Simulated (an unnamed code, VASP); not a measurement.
## BAs in two plane-wave programs

One calculation is typed for both programs; each brings its own data sets and cutoff. How far apart do they land? The cell is a member of a volume series, scaled by 1.015 from a relaxed one, so a pressure remains.

Method: plane waves, with VASP 6.6.1 beside it; single point at PBEsol with D3(BJ), single point at r2SCAN and single point at BLYP, in the unnamed code.

## Step 1: The starting structure

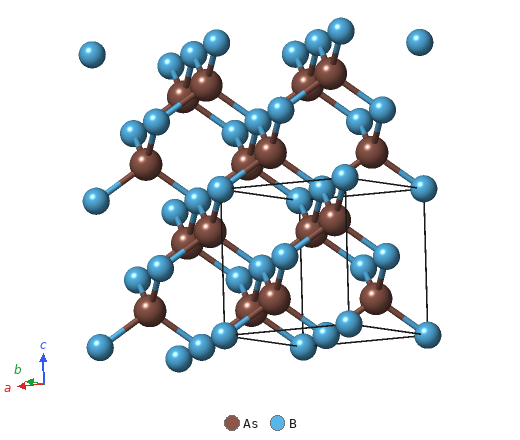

The cell as given, from a free direction (arsenic brown, boron blue). 2×1×2 cells are drawn. This picture shows the conventional cell, with its axes. Bonds to atoms that aren't drawn are left out. Some periodic images of atoms are drawn too.

## Step 2: unnamed code: single point, PBEsol with D3(BJ)

The unnamed code runs on its default PAW (the set named soft_2) files.

With cell and atoms fixed, the geometry can't cause a difference; cores, projectors, grids and the points listed under the comparison can.

Input file input.yaml:

```yaml
crystal:
  lattice:
    - [0.0, 2.38273561, 2.38273561]
    - [2.38273561, 0.0, 2.38273561]
    - [2.38273561, 2.38273561, 0.0]
  atoms:
    - { symbol: As, position: [0.75, 0.75, 0.75] }
    - { symbol: B, position: [0.0, 0.0, 0.0] }
hamiltonian:
  xc: pbesol
  pseudopotentials: { kind: paw }
  dispersion: d3bj
kpoints:
  mp_grid: { grid: [8, 8, 8] }
scf:
  occupations: { method: gaussian, width: 0.03 }
  n_extra_bands: 4
output:
  forces: true
  stress: true
  eigenvalues: true
```

Command:

```sh
> dft run input.yaml --threads 2 --pin off --max-ram 4608MiB --backend cpu --events-out ev --progress --plain --runs-dir out
```

Numbers of over 12 decimals in the logs are rounded to 6 here.

The log of the run:

```text
scf.n_extra_bands = 4 over 9 filled bands (N_el = 18.0): the run solves 13 bands
Engine: dft, aarch64-unknown-linux-gnu
Pseudopotentials: kind: paw
Pseudopotential: As, paw, valence charge 15, recommended cutoff 420 eV (normal), As.paw
Pseudopotential: B, paw, valence charge 3, recommended cutoff 420 eV (normal), B.paw
Functional definition: PBEsol
  exchange = pbesol_x
  correlation = pbesol_c
Crystal: 2 atoms, lattice volume = 27.056 Å³
Basis set: ecut = 420 eV, 531 PW (Γ), exchange–correlation on 48×48×48 points (8 copies of the dense FFT grid, shifted against one another)
Bands: 13, of which v1, the nominal top of the filled ones, is band 9 counted from 1 (8 counted from 0)
Symmetry: 24 space group operations
Space group: F-43m (ITA 216), of the structure as read, at distance tolerance 3.0e-5 Å
k-points: 29 of 512 (time reversal used)
Non-local potential: As, projectors of the file, l = 0: 2, l = 1: 2, l = 2: 3, l = 3: 1
Non-local potential: B, projectors of the file, l = 0: 2, l = 1: 2, l = 2: 1
PAW form: soft (Blöchl's): semilocal exchange-correlation on the pseudo side does not see the compensation charge
PAW frozen core: As, regenerated for the run's functional, and the local potential with it (the file was generated under x = pbe(κ = 0.804, μ = 0.219515), c = pbe(β = 0.066725))
PAW frozen core: B, regenerated for the run's functional, and the local potential with it (the file was generated under x = pbe(κ = 0.804, μ = 0.219515), c = pbe(β = 0.066725))
PAW one-centre angular grid: As, 590 points (default); XC on 64 Gauss nodes
PAW one-centre angular grid: B, 110 points (default); XC on 64 Gauss nodes
Initial density: superposition of atomic densities (neutral atoms: chi_scale 0, normalization atom), corrected by the library's trained network
Initial wavefunctions: pseudopotential atomic-orbital guess
Functional: x = pbesol(κ = 0.804, μ = 0.123457), c = pbesol(β = 0.046)
SCF iter   1: F=—  HF=-4966.319719 eV  |F-HF|=—  |Δ(HF+E_count)|=         —  Δρ=4.74e-3  dr2=8.34e-3  ethr=1.77e-3  ⟨swp⟩=5.8  Hψ=2103  notcnv=0
preconditioner: auto → none  [insulator: Δε(μ)=1.068 eV  Ē_g=12.437 eV  σ=0.030 eV  W_gap=1.00  n_scr=8 (ndim 8)  ℏωp=20.2 eV  f_vac=0.000  D(μ)=0.00/eV (n_scr^D=0)  ε∞_Penn≈3.6]
SCF iter   2: F=—  HF=-4966.317086 eV  |F-HF|=—  |Δ(HF+E_count)|=   2.63e-3  Δρ=9.88e-4  dr2=3.14e-4  ethr=4.63e-5  ⟨swp⟩=2.0  Hψ=755  notcnv=0
SCF iter   3: F=—  HF=-4966.316995 eV  |F-HF|=—  |Δ(HF+E_count)|=   9.10e-5  Δρ=3.81e-4  dr2=2.84e-5  ethr=1.75e-6  ⟨swp⟩=2.0  Hψ=638  notcnv=0
SCF iter   4: F=—  HF=-4966.317007 eV  |F-HF|=—  |Δ(HF+E_count)|=   1.22e-5  Δρ=1.62e-4  dr2=3.93e-6  ethr=1.58e-7  ⟨swp⟩=1.9  Hψ=479  notcnv=0
iter 5 did not close the SCF: its close was put off for the readings that it lacked (scf_convergence_deferred on its scf_iter line)
SCF iter   5: F=-4966.317011 eV  HF=-4966.317011 eV  |F-HF|=1.09e-7  |Δ(HF+E_count)|=   3.70e-6  Δρ=2.52e-5  dr2=7.58e-8  ethr=2.18e-8  ⟨swp⟩=2.0  Hψ=484  notcnv=0
SCF iter   6: F=-4966.317011 eV  HF=-4966.317011 eV  |F-HF|=4.03e-10  |Δ(HF+E_count)|=   1.16e-7  Δρ=1.33e-6  dr2=2.27e-10  ethr=4.21e-10  ⟨swp⟩=2.0  Hψ=1236  notcnv=0
SCF 1 converged in 6 iterations: F = -4966.317011 eV  dr2 = 2.27e-10
  greatest PAW one-centre occupation: 0.999 electrons in one spin orbital (limit 2), on the As atom at site 0 (counted from 0), in its partial waves of l = 2
SCF converged after 6 iterations
Free energy (F): -4966.317011 eV
Harris-Foulkes:  -4966.317011 eV  (|F-HF|=4.03e-10)
Internal energy: -4966.317011 eV  (E = F + TS)
E sigma→0 (E₀):  -4966.317011 eV
Fermi energy:    11.698235 eV
--- Per-component energies (eV) ---
  E_band       = -210.413271
  E_kinetic    = 152.169192
  E_local      = -1690.024820  (includes V_loc(G=0)·N_el)
  E_nonlocal   = -655.487057
  E_hartree    = 937.358757
  E_xc         = -110.791135
  E_vxc        = -117.628488  (∫ρ·V_xc dr)
  E_paw        = -1870.021084  (= ΣΔE_a)
  E_vpaw       = 225.840255  (= ΣTr[D̂ρ^β])
  E_aug_tail   = 0.000007  (compensation charges beyond the density's cutoff)
  E_ewald      = -1729.950047
  E_disp       = -0.551964  (pairwise vdW)
  E_core_change = 0.981140  (= ΣΔE_core)
  E_smearing   = -0.000000  (= −TS)
  E_closure    = 0.000000  (closes the sum)
  Σ components = -4966.317011   (vs F -4966.317011, Δ=0.00e0)
--- Forces (eV/Å), atoms counted from 1 ---
  atom   1  As     0.00000000     0.00000000     0.00000000
  atom   2  B     -0.00000000     0.00000000    -0.00000000
  max |Σ_I F_I| component: 4.81e-16 eV/Å
--- Stress (GPa, compression-positive) ---
       -3.069273      -0.000000      -0.000000
        0.000000      -3.069273       0.000000
       -0.000000       0.000000      -3.069273
  P = ⅓ Tr σ = -3.0693 GPa (-30.693 kbar)
--- Band table (eV; the first three rows and the last of 29) ---
  k-point 0: bands = [... 5 lower, -4.3519, 11.1515, 11.1515, 11.1515, 14.4038, 14.4038, 14.4038, 15.9023]
  k-point 1: bands = [... 5 lower, -4.0935, 9.1677, 10.7064, 10.7064, 14.5328, 14.9891, 14.9891, 17.1569]
  k-point 2: bands = [... 5 lower, -3.3409, 6.1691, 9.9891, 9.9891, 14.2093, 15.7897, 15.7897, 19.0503]
  k-point 28: bands = [... 5 lower, 0.0357, 3.0837, 5.5707, 5.8695, 16.3389, 17.0971, 17.8476, 18.2117]
```

Wall time 0.77 s (2 threads of Arm Neoverse V1, shared host); peak memory 0.28 GiB.

The column dr2 measures how far the density is from self-consistency, as an energy; F and HF (Harris–Foulkes) agree once it is small.

The run ends at a pressure of -3.07 GPa.

## Step 3: VASP: single point, PBEsol with D3(BJ)

The same cell, functional, mesh and smearing now go to VASP, with its own data sets and cutoff.

Lines of VASP's logs that name or quote its potential files are left out.

The input asks for a relaxation, which ended at its first step since no free force or stress exceeded the threshold; so it serves as a single point.

Input file INCAR:

```
SYSTEM = BAs
PREC = Accurate
ENCUT = 450
EDIFF = 1E-06
NELM = 100
ISMEAR = 0
SIGMA = 0.03
LREAL = .FALSE.
ALGO = Normal
GGA = PS
IVDW = 12
NBANDS = 10
LORBIT = 11
LWAVE = .FALSE.
LCHARG = .FALSE.
KPAR = 4
IBRION = 2
NSW = 30
ISIF = 4
EDIFFG = -0.01
```

Input file POSCAR:

```
BAs
1.0
    0.0000000000      2.3827356114      2.3827356114
    2.3827356114      0.0000000000      2.3827356114
    2.3827356114      2.3827356114      0.0000000000
As B
1 1
Direct
    0.7500000000      0.7500000000      0.7500000000
    0.0000000000      0.0000000000      0.0000000000
```

Input file KPOINTS:

```
Automatic mesh
0
Gamma
8 8 8
0 0 0
```

PAW data sets: As and B (PBE family, release 64).

Command:

```sh
> mpirun -np 4 vasp_std
```

The log of the run:

```text
[banner, memory and clock lines left out]
running    4 mpi-ranks, on    1 nodes
 distrk:  each k-point on    1 cores,    4 groups
 distr:  one band on    1 cores,    1 groups

 POSCAR found type information on POSCAR AsB
 POSCAR found :  2 types and       2 ions
|                                                                             |
|               ----> ADVICE to this user running VASP <----                  |
|                                                                             |
|     You enforced a specific xc type in the INCAR file but a different       |
|     [... a line on the potential file left out ...]
|     I HOPE YOU KNOW WHAT YOU ARE DOING!                                     |
|                                                                             |

 LDA part: xc-table for (Slater+PW92), standard interpolation
 POSCAR, INCAR and KPOINTS ok, starting setup
 FFT: planning ... GRIDC
 FFT: planning ... GRID_SOFT
 FFT: planning ... GRID
 WAVECAR not read
 entering main loop
       N       E                     dE             d eps       ncg     rms          rms(c)
DAV:   1     0.932675269405E+01    0.93268E+01   -0.34393E+03   580   0.626E+02
DAV:   2    -0.122628288014E+02   -0.21590E+02   -0.20725E+02   808   0.102E+02
DAV:   3    -0.128207759389E+02   -0.55795E+00   -0.55702E+00   686   0.160E+01
DAV:   4    -0.128222971240E+02   -0.15212E-02   -0.15211E-02   692   0.921E-01
DAV:   5    -0.128222995857E+02   -0.24617E-05   -0.24617E-05   694   0.368E-02    0.488E+00
DAV:   6    -0.122765258088E+02    0.54577E+00   -0.14229E+00   628   0.515E+00    0.242E+00
DAV:   7    -0.122063183052E+02    0.70208E-01   -0.19062E-01   678   0.226E+00    0.930E-01
DAV:   8    -0.121970108178E+02    0.93075E-02   -0.19356E-02   654   0.799E-01    0.936E-02
DAV:   9    -0.121971408979E+02   -0.13008E-03   -0.63640E-04   650   0.164E-01    0.518E-02
DAV:  10    -0.121971989507E+02   -0.58053E-04   -0.96037E-05   634   0.604E-02    0.111E-02
DAV:  11    -0.121972014067E+02   -0.24560E-05   -0.18656E-06   712   0.108E-02    0.997E-03
DAV:  12    -0.121972012024E+02    0.20424E-06   -0.10817E-06   430   0.550E-03
   1 F= -.12749019E+02 E0= -.12749019E+02  d E =-.127490E+02
 curvature:   0.00 expect dE= 0.000E+00 dE for cont linesearch  0.000E+00
 trial: gam= 0.00000 g(F)=  0.103E-45 g(S)=  0.395E-33 ort = 0.000E+00 (trialstep = 0.100E+01)
 search vector abs. value=  0.100E-09
 reached required accuracy - stopping structural energy minimisation
```

From OUTCAR (step 3):

```text
ion  position               nearest neighbor table
   1  0.750  0.750  0.750-   2 2.06   2 2.06   2 2.06   2 2.06
   2  0.000  0.000  0.000-   1 2.06   1 2.06   1 2.06   1 2.06

  LATTYP: Found a face centered cubic cell.
 ALAT       =     4.7654712228

 Subroutine GETGRP returns: Found 24 space group operations
 (whereof 24 operations were pure point group operations)

The static configuration has the point symmetry T_d .

 Found     29 irreducible k-points:

   k-points           NKPTS =     29   k-points in BZ     NKDIM =     29   number of bands    NBANDS=     10

   dimension x,y,z NGX =    24 NGY =   24 NGZ =   24
   dimension x,y,z NGXF=    48 NGYF=   48 NGZF=   48

   ENCUT  =  450.0 eV  33.07 Ry    5.75 a.u.   5.83  5.83  5.83*2*pi/ulx,y,z

   NELECT =       8.0000    total number of electrons

 k-points in reciprocal lattice and weights: Automatic mesh
   0.00000000  0.00000000  0.00000000       0.002
   0.12500000  0.00000000  0.00000000       0.016
   0.25000000  0.00000000  0.00000000       0.016
   0.37500000  0.00000000  0.00000000       0.016
   0.50000000  0.00000000  0.00000000       0.008
   0.12500000  0.12500000  0.00000000       0.012
   0.25000000  0.12500000  0.00000000       0.047
   0.37500000  0.12500000  0.00000000       0.047
   0.50000000  0.12500000  0.00000000       0.047
[...]
-0.37500000  0.50000000  0.12500000       0.023
  -0.25000000  0.50000000  0.25000000       0.012

 average (electrostatic) potential at core
       1 -48.5064       2 -26.8230

 E-fermi :   6.3122

 k-point     1 :       0.0000    0.0000    0.0000
  band No.  band energies     occupation
      1      -9.3795      2.00000
      2       6.1273      2.00000
      3       6.1273      2.00000
      4       6.1273      2.00000
      5       9.3698      0.00000
      6       9.3698      0.00000
      7       9.3698      0.00000
      8      10.8985      0.00000
      9      15.5073      0.00000
    ...

 k-point     2 :       0.1250    0.0000    0.0000
  band No.  band energies     occupation
      1      -9.1211      2.00000
      2       4.1404      2.00000
      3       5.6804      2.00000
      4       5.6804      2.00000
      5       9.5065      0.00000
      6       9.9557      0.00000
      7       9.9557      0.00000
      8      12.1423      0.00000
      9      16.4801      0.00000
    ...

 k-point     3 :       0.2500    0.0000    0.0000
  band No.  band energies     occupation
      1      -8.3683      2.00000
      2       1.1364      2.00000
      3       4.9613      2.00000
      4       4.9613      2.00000
      5       9.1869      0.00000
      6      10.7537      0.00000
      7      10.7537      0.00000
      8      14.0213      0.00000
      9      17.2666      0.00000
    ...

 Edisp (eV)   -0.55182

  Total      -0.36144    -0.36144    -0.36144    -0.00000     0.00000    -0.00000
  in kB     -21.40361   -21.40361   -21.40361    -0.00000     0.00000    -0.00000
  external pressure =      -21.40 kB  Pullay stress =        0.00 kB

  energy-cutoff  :      450.00
  volume of cell :       27.06
      direct lattice vectors                 reciprocal lattice vectors
     0.000000000  2.382735611  2.382735611    -0.209842837  0.209842837  0.209842837
     2.382735611  0.000000000  2.382735611     0.209842837 -0.209842837  0.209842837
     2.382735611  2.382735611  0.000000000     0.209842837  0.209842837 -0.209842837

 POSITION                                       TOTAL-FORCE (eV/Angst)
 -----------------------------------------------------------------------------------
      3.57410      3.57410      3.57410         0.000000      0.000000      0.000000
      0.00000      0.00000      0.00000        -0.000000     -0.000000     -0.000000
 -----------------------------------------------------------------------------------
    total drift:                               -0.000000     -0.000000     -0.000000

  FREE ENERGIE OF THE ION-ELECTRON SYSTEM (eV)
  ---------------------------------------------------
  free  energy   TOTEN  =       -12.7490186911 eV

  energy  without entropy=      -12.7490186911  energy(sigma->0) =      -12.74901869

 reached required accuracy - stopping structural energy minimisation

 total charge
# of ion       s       p       d       tot
------------------------------------------
    1        1.175   1.671   0.089   2.935
    2        0.655   1.178   0.000   1.833
--------------------------------------------------
tot          1.830   2.849   0.089   4.768

[... 3 further parts left out ...]
```

CONTCAR:

```
BAs
   1.00000000000000
     0.0000000000000000    2.3827356113999998    2.3827356113999998
     2.3827356113999998    0.0000000000000000    2.3827356113999998
     2.3827356113999998    2.3827356113999998    0.0000000000000000
  As              B
     1     1
Direct
     0.7500000000000000    0.7500000000000000    0.7500000000000000
     0.0000000000000000    0.0000000000000000    0.0000000000000000
```

## Step 4: Comparison

Known differences besides the PAW data sets themselves: the data sets hold 18 valence electrons in the unnamed code (default PAW (the set named soft_2) files) and 8 in VASP; the cutoff is 420 eV in the unnamed code and 450 eV in VASP; the unnamed code makes its cores anew for this functional, VASP keeps those of its PBE data sets; VASP leaves aspherical gradient terms in its spheres out (LASPH is not set), the unnamed code keeps them. Total energies have different zeros and are not compared.

Both answers:

```csv
quantity,unnamed code,VASP,difference
pressure (GPa),-3.07,-2.14,-0.93
gap on the k mesh (eV),1.094,1.081,+0.013
```

The unnamed code's pressure holds a Pulay correction of 0.10 GPa; VASP's holds none.

## Step 5: VASP: single point, r2SCAN

With cell and atoms fixed, the geometry can't cause a difference; cores, projectors, grids and the points listed under the comparison can. The cell compared in this pair holds 27.83 Å³, against 27.06 Å³ for the pair before.

The input asks for a relaxation, which ended at its first step since no free force or stress exceeded the threshold; so it serves as a single point.

INCAR: that of step 3 with these lines changed.

```diff
@@ -9,4 +9,4 @@
 ALGO = Normal
-GGA = PS
-IVDW = 12
+METAGGA = R2SCAN
+LASPH = .TRUE.
 NBANDS = 10
```

Input file POSCAR:

```
BAs
1.0
    0.0000000000      2.4052186608      2.4052186608
    2.4052186608      0.0000000000      2.4052186608
    2.4052186608      2.4052186608      0.0000000000
As B
1 1
Direct
    0.7500000000      0.7500000000      0.7500000000
    0.0000000000      0.0000000000      0.0000000000
```

KPOINTS is that of step 3.

Command:

```sh
> mpirun -np 4 vasp_std
```

The log of the run:

```text
[banner, memory and clock lines left out]
running    4 mpi-ranks, on    1 nodes
[...]
[... a notice as in an earlier step ...]

 LDA part: xc-table for (None), standard interpolation
 POSCAR, INCAR and KPOINTS ok, starting setup
[...]
entering main loop
       N       E                     dE             d eps       ncg     rms          rms(c)
DAV:   1    -0.668210096797E+00   -0.66821E+00   -0.36449E+03   588   0.652E+02
DAV:   2    -0.233068163018E+02   -0.22639E+02   -0.21502E+02   840   0.102E+02
DAV:   3    -0.238235285005E+02   -0.51671E+00   -0.51550E+00   684   0.160E+01
DAV:   4    -0.238248465585E+02   -0.13181E-02   -0.13180E-02   698   0.926E-01
[...]
DAV:  10    -0.222500903671E+02   -0.56676E-04   -0.34323E-05   654   0.560E-02    0.158E-02
DAV:  11    -0.222500918673E+02   -0.15002E-05   -0.58685E-06   676   0.222E-02    0.650E-03
DAV:  12    -0.222500924761E+02   -0.60881E-06   -0.14934E-07   396   0.298E-03
   1 F= -.22250092E+02 E0= -.22250092E+02  d E =-.222501E+02
[...]
reached required accuracy - stopping structural energy minimisation
```

OUTCAR, selected parts (step 5):

```text
  Total       -0.3554804     -0.3554804     -0.3554804      0.0000000      0.0000000      0.0000000
  in kB      -20.4659800    -20.4659800    -20.4659800      0.0000000      0.0000000      0.0000000
  external PRESSURE =     -20.4659800 kB  Pullay stress =       0.0000000 kB

 POSITION                                       TOTAL-FORCE (eV/Angst)
 -----------------------------------------------------------------------------------
      3.60783      3.60783      3.60783         0.000000      0.000000      0.000000
      0.00000      0.00000      0.00000        -0.000000     -0.000000     -0.000000
 -----------------------------------------------------------------------------------
    total drift:                               -0.000000     -0.000000     -0.000001

  FREE ENERGIE OF THE ION-ELECTRON SYSTEM (eV)
  ---------------------------------------------------
  free  energy   TOTEN  =       -22.2500924761 eV

  energy  without entropy=      -22.2500924761  energy(sigma->0) =      -22.25009248

[... 2 parts as in an earlier step ...]

[... 2 further parts left out ...]
[key lines of the parts left out:]
E-fermi :   5.9216
```

## Step 6: unnamed code: single point, r2SCAN

The same cell, functional, mesh and smearing now go to the unnamed code, which takes its cutoff from its data sets.

The cell is a member of a volume series, scaled by 1.015 from a relaxed one, so a pressure remains.

input.yaml, the sections that differ from step 2:

```yaml
crystal:
  lattice:
    - [0.0, 2.40521866, 2.40521866]
    - [2.40521866, 0.0, 2.40521866]
    - [2.40521866, 2.40521866, 0.0]
  atoms:
    - { symbol: As, position: [0.75, 0.75, 0.75] }
    - { symbol: B, position: [0.0, 0.0, 0.0] }
hamiltonian:
  xc: r2scan
  pseudopotentials: { kind: paw }
output:
  forces: true
  stress: true
  eigenvalues: true
  write_density: true
  write_potential: true
  elf: true
  volumetric_format: npy
# kpoints, scf: as in step 2
```

Command:

```sh
> dft run input.yaml --threads 2 --pin off --max-ram 4608MiB --backend cpu --events-out ev --progress --plain --runs-dir out
```

The log of the run:

```text
[...]
Crystal: 2 atoms, lattice volume = 27.829 Å³
Basis set: ecut = 500 eV, 725 PW (Γ), exchange–correlation on 100×100×100 points (64 copies of the dense FFT grid, shifted against one another)
Bands: 13, of which v1, the nominal top of the filled ones, is band 9 counted from 1 (8 counted from 0)
Symmetry: 24 space group operations
[...]
--- Band table (eV; the first three rows and the last of 29) ---
  k-point 0: bands = [... 5 lower, -5.2627, 10.7045, 10.7045, 10.7045, 14.1226, 14.1226, 14.1226, 15.5470]
  k-point 1: bands = [... 5 lower, -4.9984, 8.6538, 10.2475, 10.2475, 14.2836, 14.7272, 14.7272, 16.9154]
  k-point 2: bands = [... 5 lower, -4.2296, 5.5778, 9.5057, 9.5057, 13.9426, 15.5761, 15.5761, 19.0797]
  k-point 28: bands = [... 5 lower, -0.7561, 2.1998, 5.0987, 5.3949, 16.4001, 17.0507, 17.8524, 17.9823]
[key lines of the parts left out:]
SCF converged after 6 iterations
Free energy (F): -5021.336302 eV
Fermi energy:    11.405193 eV
P = ⅓ Tr σ = -2.2661 GPa (-22.661 kbar)
```

Elapsed: 2.2 s, on 2 threads; peak memory 0.35 GiB.

The run ends at a pressure of -2.27 GPa.

## Step 7: Differences

What differs besides the data sets and the points named for the pairs above, as far as they apply: VASP keeps PBE cores, the unnamed code makes them for the functional; the cutoff is 500 eV in the unnamed code and 450 eV in VASP. Total energies have different zeros and are not compared.

Both answers:

```csv
quantity,unnamed code,VASP,difference
pressure (GPa),-2.27,-2.05,-0.22
gap on the k mesh (eV),1.402,1.402,0.000
```

(Continued in part 2 of 2.)

[Lines on the potential files, build, host, timing and source positions are cut from VASP's logs without a mark.]

[Logs are printed without paths, hosts, clocks, repeated set-up lines and the standing remarks that a program may print on its own settings, such as how far it seeks lower states.]

[Hosts, paths, dates, database ids (printed as entryN), source tags and the programs' standing remarks are cut or masked in the printed files.]
